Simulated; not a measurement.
# Cs: energies, forces and stress near the listed structure

A set of self-consistent runs on Cs under random distortions, further strains and shifts, distortions that keep the symmetry, to map its energy surface near the listed cell.

Computed with an electronic-structure code (DFT PBEsol, scalar-relativistic, plane waves, PAW, unless a step's input says otherwise).

## Step 1: The starting structure

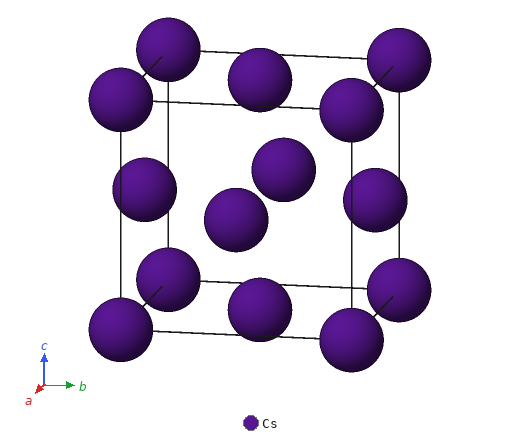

Start, viewed slightly off an axis; caesium purple. Atoms on the faces are drawn again on the opposite ones. The cell drawn here is the conventional one.

As a file:

```
Cs
1.0
     0.00000    3.94834    3.94834
     3.94834    0.00000    3.94834
     3.94834    3.94834    0.00000
Cs
1
Direct
  0.00000 0.00000 0.00000
```

The structure comes from the Materials Project (structure only).

## Step 2: A random distortion, cell strained

What differs from the listed cell: strain xx, yy, zz, yz, xz, xy = +3.1, +2.4, +2.7, -0.2, -0.1, +0.5 %.

The input, input.yaml:

```yaml
crystal:
  lattice:
    - [0.0158723097, 4.0339356588, 4.0485050177]
    - [4.06864153, 0.0118844906, 4.0524928368]
    - [4.0922525777, 4.0615345257, -0.0117265571]
  atoms:
    - { symbol: Cs, position: [0.0, 0.0, 0.0] }
basis:
  ecutwfc: 420
kpoints:
  mp_grid: { grid: [8, 8, 8] }
hamiltonian:
  xc: pbesol
scf:
  occupations: { method: gaussian, width: 0.1 }
output:
  forces: true
  stress: true
  eigenvalues: true
```

Command:

```console
> dft run input.yaml --threads 1 --pin off --max-ram 1331MiB --backend cpu --events-out ev --progress --plain --runs-dir out
```

The log of the run (excerpt; [...] marks lines left out):

```text
Warning: RAYON_NUM_THREADS=1 ignored (pool sized by the plan → 1); use --threads N
[...]
Pseudopotentials: kind: paw
Pseudopotential: Cs, paw, valence charge 9, recommended cutoff 420 eV (normal), Cs.paw
Functional definition: PBEsol
[...]
Crystal: 1 atoms, lattice volume = 133.534 Å³
Basis set: ecut = 420 eV, 2657 PW (Γ), exchange–correlation on 80×80×80 points (8 copies of the dense FFT grid, shifted against one another)
Bands: 9, of which v1, the nominal top of the filled ones, is band 5 counted from 1 (4 counted from 0)
Symmetry: 2 space group operations
Space group: P-1 (ITA 2), of the structure as read, at distance tolerance 5.1e-5 Å
k-points: 260 of 512
[...]
SCF iter   1: F=—  HF=-5585.768504 eV  |F-HF|=—  |Δ(HF+E_count)|=         —  Δρ=4.11e-4  dr2=2.23e-4  ethr=1.77e-3  ⟨swp⟩=6.1  Hψ=19334  notcnv=0
[...]
SCF iter   6: F=-5585.769056 eV  HF=-5585.769056 eV  |F-HF|=9.36e-9  |Δ(HF+E_count)|=   2.59e-7  Δρ=2.27e-6  dr2=1.64e-8  ethr=1.11e-9  ⟨swp⟩=6.6  Hψ=12381  notcnv=0
[...]
SCF converged after 6 iterations
Free energy (F): -5585.769056 eV
[...]
E sigma→0 (E₀):  -5585.765227 eV
Entropy (-TS):   -0.007659 eV (-7.659 meV/atom)
Fermi energy:    1.543499 eV
[...]
--- Forces (eV/Å), atoms counted from 1 ---
  atom   1  Cs     0.00000000     0.00000000     0.00000000
[...]
--- Stress (GPa, compression-positive) ---
       -0.290042      -0.007344       0.001462
       -0.007344      -0.287820       0.002912
        0.001462       0.002912      -0.288736
  P = ⅓ Tr σ = -0.2889 GPa (-2.889 kbar)
--- Band table (eV; the first three rows and the last of 260) ---
  k-point 0: bands = ["-22.3794", "-9.1131", "-9.1123", "-9.1117", "0.0370", "3.9079", "3.9402", "3.9672", "4.8767"]
[...]
```

It took 33 s on 1 thread of an x86-64 CPU, shared host; peak memory 0.63 GiB.

## Step 3: A distortion that keeps the symmetry

What differs from the listed cell: strain xx, yy, zz, yz, xz, xy = -1.4, -1.4, -1.4, +0.0, +0.0, +0.0 %.

The input, input.yaml:

```yaml
crystal:
  lattice:
    - [0.0, 3.8923483392, 3.8923483392]
    - [3.8923483392, 0.0, 3.8923483392]
    - [3.8923483392, 3.8923483392, 0.0]
  atoms:
    - { symbol: Cs, position: [0.0, 0.0, 0.0] }
basis:
  ecutwfc: 420
kpoints:
  mp_grid: { grid: [10, 10, 10] }
hamiltonian:
  xc: pbesol
scf:
  occupations: { method: gaussian, width: 0.1 }
output:
  forces: true
  stress: true
  eigenvalues: true
```

Command:

```console
> dft run input.yaml --threads 1 --pin off --max-ram 1331MiB --backend cpu --events-out ev --progress --plain --runs-dir out
```

The log of the run (excerpt; [...] marks lines left out):

```text
Warning: RAYON_NUM_THREADS=1 ignored (pool sized by the plan → 1); use --threads N
[...]
[... 3 set-up lines as earlier in the session ...]
[...]
Crystal: 1 atoms, lattice volume = 117.941 Å³
Basis set: ecut = 420 eV, 2277 PW (Γ), exchange–correlation on 80×80×80 points (8 copies of the dense FFT grid, shifted against one another)
Bands: 9, of which v1, the nominal top of the filled ones, is band 5 counted from 1 (4 counted from 0)
Symmetry: 48 space group operations
Space group: Fm-3m (ITA 225), of the structure as read, at distance tolerance 4.9e-5 Å
k-points: 47 of 1000
[...]
SCF iter   1: F=—  HF=-5585.792467 eV  |F-HF|=—  |Δ(HF+E_count)|=         —  Δρ=4.37e-4  dr2=1.26e-4  ethr=1.77e-3  ⟨swp⟩=6.0  Hψ=3461  notcnv=0
[...]
SCF iter   6: F=-5585.792947 eV  HF=-5585.792947 eV  |F-HF|=8.89e-10  |Δ(HF+E_count)|=   5.69e-8  Δρ=1.82e-6  dr2=7.33e-9  ethr=8.54e-10  ⟨swp⟩=3.2  Hψ=1639  notcnv=0
[...]
SCF converged after 6 iterations
Free energy (F): -5585.792947 eV
[...]
E sigma→0 (E₀):  -5585.789269 eV
Entropy (-TS):   -0.007355 eV (-7.355 meV/atom)
Fermi energy:    2.025176 eV
[...]
--- Forces (eV/Å), atoms counted from 1 ---
  atom   1  Cs    -0.00000000    -0.00000000     0.00000000
[...]
--- Stress (GPa, compression-positive) ---
       -0.136475       0.000000      -0.000000
       -0.000000      -0.136475       0.000000
        0.000000      -0.000000      -0.136475
  P = ⅓ Tr σ = -0.1365 GPa (-1.365 kbar)
--- Band table (eV; the first three rows and the last of 47) ---
  k-point 0: bands = ["-21.8188", "-8.5393", "-8.5393", "-8.5393", "0.3847", "4.4856", "4.4856", "4.4856", "5.5565"]
[...]
```

Run time: 5.5 s. Hardware: 1 thread of an x86-64 CPU, shared host; peak memory 0.4 GiB.

## Step 4: A change within a subgroup

The change: strain xx, yy, zz, yz, xz, xy = +4.5, +4.5, +4.5, -1.0, +1.0, -1.0 %.

The input, input.yaml:

```yaml
crystal:
  lattice:
    - [0.0, 4.088304242, 4.088304242]
    - [4.1672709568, -0.0789667148, 4.1672709568]
    - [4.088304242, 4.088304242, 0.0]
  atoms:
    - { symbol: Cs, position: [0.0, 0.0, 0.0] }
basis:
  ecutwfc: 420
kpoints:
  mp_grid: { grid: [9, 8, 9] }
hamiltonian:
  xc: pbesol
scf:
  occupations: { method: gaussian, width: 0.1 }
output:
  forces: true
  stress: true
  eigenvalues: true
```

Command:

```console
> dft run input.yaml --threads 1 --pin off --max-ram 1331MiB --backend cpu --events-out ev --progress --plain --runs-dir out
```

The log of the run (excerpt; [...] marks lines left out):

```text
Warning: crystal.symmetry: narrowed to the stabiliser of the k-point mesh — unitary ops 12 → 4; excluded 8 operations that carry a point of the 9×8×9 mesh (shift [0, 0, 0]) off the mesh (the run samples exactly the mesh kpoints.mp_grid names, as under crystal.symmetry.detect: false, and [...]
Warning: RAYON_NUM_THREADS=1 ignored (pool sized by the plan → 1); use --threads N
[...]
[... 3 set-up lines as earlier in the session ...]
[...]
Crystal: 1 atoms, lattice volume = 140.625 Å³
Basis set: ecut = 420 eV, 2747 PW (Γ), exchange–correlation on 80×80×80 points (8 copies of the dense FFT grid, shifted against one another)
Bands: 9, of which v1, the nominal top of the filled ones, is band 5 counted from 1 (4 counted from 0)
Symmetry: 4 space group operations
k-points: 185 of 648
[...]
SCF iter   1: F=—  HF=-5585.758388 eV  |F-HF|=—  |Δ(HF+E_count)|=         —  Δρ=4.28e-4  dr2=3.54e-4  ethr=1.77e-3  ⟨swp⟩=6.2  Hψ=13919  notcnv=0
[...]
SCF iter   6: F=-5585.759028 eV  HF=-5585.759028 eV  |F-HF|=1.64e-8  |Δ(HF+E_count)|=   4.08e-7  Δρ=2.13e-6  dr2=1.38e-8  ethr=1.11e-9  ⟨swp⟩=6.9  Hψ=9019  notcnv=0
[...]
SCF converged after 6 iterations
Free energy (F): -5585.759028 eV
[...]
E sigma→0 (E₀):  -5585.756576 eV
Entropy (-TS):   -0.004905 eV (-4.905 meV/atom)
Fermi energy:    1.391969 eV
[...]
--- Forces (eV/Å), atoms counted from 1 ---
  atom   1  Cs     0.00000000     0.00000000     0.00000000
[...]
--- Stress (GPa, compression-positive) ---
       -0.335748       0.004949       0.003060
        0.004949      -0.347890       0.004949
        0.003060       0.004949      -0.335748
  P = ⅓ Tr σ = -0.3398 GPa (-3.398 kbar)
--- Band table (eV; the first three rows and the last of 185) ---
  k-point 0: bands = ["-22.5991", "-9.3381", "-9.3341", "-9.3339", "-0.0914", "3.6325", "3.7718", "3.7719", "4.6413"]
[...]
```

Run time: 24 s. Hardware: 1 thread of an x86-64 CPU, shared host; peak memory 0.56 GiB.

## Step 5: A distortion that keeps the symmetry

What differs from the listed cell: strain xx, yy, zz, yz, xz, xy = +0.8, +0.8, +0.8, +0.0, +0.0, +0.0 %.

The input, input.yaml:

```yaml
crystal:
  lattice:
    - [0.0, 3.978935342, 3.978935342]
    - [3.978935342, 0.0, 3.978935342]
    - [3.978935342, 3.978935342, 0.0]
  atoms:
    - { symbol: Cs, position: [0.0, 0.0, 0.0] }
basis:
  ecutwfc: 420
kpoints:
  mp_grid: { grid: [10, 10, 10] }
hamiltonian:
  xc: pbesol
scf:
  occupations: { method: gaussian, width: 0.1 }
output:
  forces: true
  stress: true
  eigenvalues: true
  populations: true
```

Command:

```console
> dft run input.yaml --threads 1 --pin off --max-ram 1331MiB --backend cpu --events-out ev --progress --plain --runs-dir out
```

The log of the run (excerpt; [...] marks lines left out):

```text
Warning: RAYON_NUM_THREADS=1 ignored (pool sized by the plan → 1); use --threads N
[...]
[... 3 set-up lines as earlier in the session ...]
[...]
Crystal: 1 atoms, lattice volume = 125.988 Å³
Basis set: ecut = 420 eV, 2445 PW (Γ), exchange–correlation on 80×80×80 points (8 copies of the dense FFT grid, shifted against one another)
Bands: 9, of which v1, the nominal top of the filled ones, is band 5 counted from 1 (4 counted from 0)
[... 1 set-up line as earlier in the session ...]
Space group: Fm-3m (ITA 225), of the structure as read, at distance tolerance 5.0e-5 Å
k-points: 47 of 1000
[...]
SCF iter   1: F=—  HF=-5585.783133 eV  |F-HF|=—  |Δ(HF+E_count)|=         —  Δρ=4.12e-4  dr2=1.49e-4  ethr=1.77e-3  ⟨swp⟩=6.1  Hψ=3481  notcnv=0
[...]
SCF iter   6: F=-5585.783634 eV  HF=-5585.783634 eV  |F-HF|=3.59e-9  |Δ(HF+E_count)|=   9.98e-8  Δρ=1.89e-6  dr2=1.06e-8  ethr=1.11e-9  ⟨swp⟩=6.0  Hψ=2123  notcnv=0
[...]
SCF converged after 6 iterations
Free energy (F): -5585.783634 eV
[...]
E sigma→0 (E₀):  -5585.780019 eV
Entropy (-TS):   -0.007230 eV (-7.230 meV/atom)
Fermi energy:    1.765168 eV
[...]
--- Forces (eV/Å), atoms counted from 1 ---
  atom   1  Cs    -0.00000000    -0.00000000     0.00000000
[...]
--- Stress (GPa, compression-positive) ---
       -0.229260      -0.000000      -0.000000
       -0.000000      -0.229260      -0.000000
        0.000000      -0.000000      -0.229260
  P = ⅓ Tr σ = -0.2293 GPa (-2.293 kbar)
--- Band table (eV; the first three rows and the last of 47) ---
  k-point 0: bands = ["-22.1229", "-8.8509", "-8.8509", "-8.8509", "0.1927", "4.1878", "4.1878", "4.1878", "5.1958"]
[...]
--- Löwdin populations: 1 site ---
  site symbol       q [e]
     0     Cs      8.9674
  spilling = 0.003625 (of n_electrons = 9.000000)
```

Run time: 7.9 s. Hardware: 1 thread of an x86-64 CPU, shared host; peak memory 0.4 GiB.

Site by site:

| atom | Löwdin electrons |
| --- | --- |
| Cs1 | 8.97 |

## Step 6: A change within a subgroup

The change: strain xx, yy, zz, yz, xz, xy = -5.8, -5.8, +3.2, +0.0, +0.0, +0.0 %.

The input, input.yaml:

```yaml
crystal:
  lattice:
    - [0.0, 3.7183451831, 4.0736953997]
    - [3.7183451831, 0.0, 4.0736953997]
    - [3.7183451831, 3.7183451831, 0.0]
  atoms:
    - { symbol: Cs, position: [0.0, 0.0, 0.0] }
basis:
  ecutwfc: 420
kpoints:
  mp_grid: { grid: [8, 8, 8] }
hamiltonian:
  xc: pbesol
scf:
  occupations: { method: gaussian, width: 0.1 }
output:
  forces: true
  stress: true
  eigenvalues: true
  populations: true
```

Command:

```console
> dft run input.yaml --threads 1 --pin off --max-ram 1331MiB --backend cpu --events-out ev --progress --plain --runs-dir out
```

The log of the run (excerpt; [...] marks lines left out):

```text
Warning: RAYON_NUM_THREADS=1 ignored (pool sized by the plan → 1); use --threads N
[...]
[... 3 set-up lines as earlier in the session ...]
[...]
Crystal: 1 atoms, lattice volume = 112.647 Å³
Basis set: ecut = 420 eV, 2229 PW (Γ), exchange–correlation on 80×80×72 points (8 copies of the dense FFT grid, shifted against one another)
Bands: 9, of which v1, the nominal top of the filled ones, is band 5 counted from 1 (4 counted from 0)
Symmetry: 16 space group operations
Space group: I4/mmm (ITA 139), of the structure as read, at distance tolerance 4.8e-5 Å
k-points: 59 of 512
[...]
SCF iter   1: F=—  HF=-5585.792009 eV  |F-HF|=—  |Δ(HF+E_count)|=         —  Δρ=4.83e-4  dr2=1.74e-4  ethr=1.77e-3  ⟨swp⟩=6.0  Hψ=4386  notcnv=0
[...]
SCF iter   6: F=-5585.792543 eV  HF=-5585.792543 eV  |F-HF|=1.49e-9  |Δ(HF+E_count)|=   6.57e-8  Δρ=3.10e-6  dr2=1.50e-8  ethr=1.11e-9  ⟨swp⟩=5.6  Hψ=2655  notcnv=0
[...]
SCF converged after 6 iterations
Free energy (F): -5585.792543 eV
[...]
E sigma→0 (E₀):  -5585.788353 eV
Entropy (-TS):   -0.008380 eV (-8.380 meV/atom)
Fermi energy:    2.216430 eV
[...]
--- Forces (eV/Å), atoms counted from 1 ---
  atom   1  Cs     0.00000000     0.00000000    -0.00000000
[...]
--- Stress (GPa, compression-positive) ---
       -0.035782       0.000000       0.000000
        0.000000      -0.035782       0.000000
        0.000000       0.000000      -0.084359
  P = ⅓ Tr σ = -0.0520 GPa (-0.520 kbar)
--- Band table (eV; the first three rows and the last of 59) ---
  k-point 0: bands = ["-21.6014", "-8.3178", "-8.3128", "-8.3128", "0.5292", "4.5104", "4.8299", "4.8299", "5.4629"]
[...]
--- Löwdin populations: 1 site ---
  site symbol       q [e]
     0     Cs      8.9697
  spilling = 0.003367 (of n_electrons = 9.000000)
```

Run time: 9 s. Hardware: 1 thread of an x86-64 CPU, shared host; peak memory 0.4 GiB.

Per atom:

| atom | Löwdin electrons |
| --- | --- |
| Cs1 | 8.97 |

[end of part 1 of 2]
